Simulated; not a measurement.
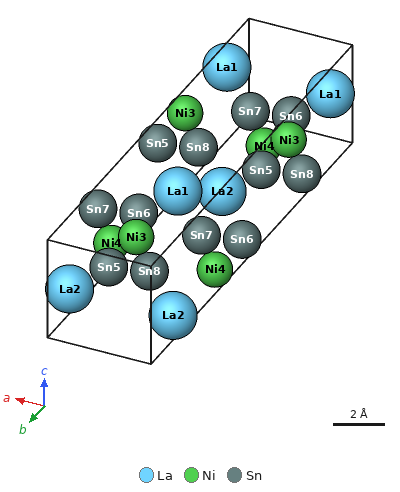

Figure 1. The input geometry (spheres-only view of the cell 2 times as large as that of the calculation, set on its symmetry axes, seen at an oblique angle; atoms are numbered from 1 in the order of the input). An atom can appear more than once, as a periodic image.

**Single-point calculation of LaNiSn₂ (part 1 of 3)**

System: LaNiSn₂ (Cmcm, 8 atoms in the cell).
Method: DFT r2SCAN, scalar-relativistic, plane waves, PAW, spin-polarised.

The structure derives from a Materials Project entry. Figures and captions count atoms from 1; the log counts them from 0 in places.

## Input file
```yaml
crystal:
  lattice:
    - [2.27388053, -9.1709022, 0.0]
    - [2.27388053, 9.1709022, 0.0]
    - [0.0, 0.0, 4.56595156]
  atoms:
    - { symbol: La, position: [0.89025269, 0.10974731, 0.75] }
    - { symbol: La, position: [0.10974731, 0.89025269, 0.25] }
    - { symbol: Ni, position: [0.68294529, 0.31705471, 0.75], spin: 0.8 }
    - { symbol: Ni, position: [0.31705471, 0.68294529, 0.25], spin: 0.8 }
    - { symbol: Sn, position: [0.54715099, 0.45284901, 0.75] }
    - { symbol: Sn, position: [0.45284901, 0.54715099, 0.25] }
    - { symbol: Sn, position: [0.25057201, 0.74942799, 0.75] }
    - { symbol: Sn, position: [0.74942799, 0.25057201, 0.25] }
basis:
  ecutwfc: 500
kpoints:
  mp_grid: { grid: [4, 4, 4] }
hamiltonian:
  xc: r2scan
scf:
  occupations: { method: gaussian, width: 0.1 }
  lower_state_search: "off"
output:
  forces: true
  stress: true
  eigenvalues: true
  populations: true
magnetization:
  spin_polarized: true
```

Run on 8 threads of Arm Neoverse V1, 24 GiB of memory available, shared host.

Command:
```bash
dft run input.yaml --threads 8 --pin off --max-ram 14336MiB --backend cpu --events-out ev --progress --plain --runs-dir out
```

## What the program printed
```
basis.fft_grid_basis auto: the FFT boxes are laid along the combinations [[1, 1, 0], [0, 1, 0], [0, 0, 1]] of the cell's own vectors, 4.548, 9.449 and 4.566 Å long. The dense box has 36×72×36 points. Along the cell's own vectors, as sized, it would have 72×72×36, 2.00 times as many. Of the 8 symmetry operations that the crystal satisfies within crystal.symmetry.tolerance (time reversal apart; of a slab, those that keep its plane) the dense box along the cell's own vectors carries 8, and the one as laid loses 4 of those. basis.fft_grid_basis: typed keeps the cell's own vectors: state it where this run's energies or levels are differenced outside the engine with another run's, or held beside a run that keeps those vectors.
La: projections on atomic orbitals take those of the free atom [Kr 4d10] 4f0 5s2 5p6 5d1 6s2, of charge +0.00 (hamiltonian.pseudopotentials.projection_atoms); the dataset's partial waves leave at most 1.9e-5 of an orbital's norm unspanned inside its sphere
Engine: dft, aarch64-unknown-linux-gnu
Pseudopotentials: kind: paw
Pseudopotential: La, paw, valence charge 11, recommended cutoff 500 eV (meta_gga), La.paw
Pseudopotential: Ni, paw, valence charge 18, recommended cutoff 500 eV (meta_gga), Ni.paw
Pseudopotential: Sn, paw, valence charge 14, recommended cutoff 500 eV (meta_gga), Sn.paw
Functional definition: r2SCAN
  parameter k0 = 0.174
  parameter k1 = 0.065
  parameter a1 = 4.9479
  exchange = r2scan_x(k0 = k0, k1 = k1, a1 = a1)
  correlation = r2scan_c
Crystal: 8 atoms, lattice volume = 190.432 Å³
Basis set: ecut = 500 eV, 4865 PW (Γ), FFT grids on a1+a2, a2, a3, exchange–correlation on 144×288×144 points (64 copies of the dense FFT grid, shifted against one another)
Bands: 70, of which v1, the nominal top of the filled ones, is band 57 counted from 1 (56 counted from 0)
Symmetry: 8 space group operations
Space group: Cmcm (ITA 63), of the structure as read, at distance tolerance 5.8e-5 Å
Magnetic group: BNS 63.457 (UNI 555), of the structure as read, at distance tolerance 5.8e-5 Å
k-points: 21 of 64
Non-local potential: La, projectors of the file, l = 0: 3, l = 1: 2, l = 2: 2, l = 3: 3
Non-local potential: Ni, projectors of the file, l = 0: 3, l = 1: 2, l = 2: 3, l = 3: 1
Non-local potential: Sn, projectors of the file, l = 0: 2, l = 1: 2, l = 2: 2, l = 3: 2
PAW form: soft (Blöchl's): semilocal exchange-correlation on the pseudo side does not see the compensation charge
PAW frozen core: La, regenerated for the run's functional (the file was generated under x = pbe(κ = 0.804, μ = 0.2195149727645171), c = pbe(β = 0.06672455060314922))
PAW frozen core: Ni, regenerated for the run's functional (the file was generated under x = pbe(κ = 0.804, μ = 0.2195149727645171), c = pbe(β = 0.06672455060314922))
PAW frozen core: Sn, regenerated for the run's functional (the file was generated under x = pbe(κ = 0.804, μ = 0.2195149727645171), c = pbe(β = 0.06672455060314922))
PAW one-centre angular grid: La, 974 points (default); XC on 160 Gauss nodes
PAW one-centre angular grid: Ni, 590 points (default); XC on 160 Gauss nodes
PAW one-centre angular grid: Sn, 590 points (default); XC on 249 of its mesh's 2787 points in the sphere
Initial density: superposition of atomic densities (chi_scale 0.1, normalization cell, long waves kept (reshape's long-wave potential 0.17 eV rms))
Starting moments: Σ|m| = 1.6 μB on 2 of 8 sites
Initial wavefunctions: pseudopotential atomic-orbital guess
Functional: x = r2scan, c = r2scan; τ floored in thin density (d = 2e-4 eV/Å³)
```

Timing: the r2SCAN single point behind this (8 atoms in its input) took 34 s of wall time on 8 threads of Arm Neoverse V1. The machine was shared, so the time is rough. The program was a development build.
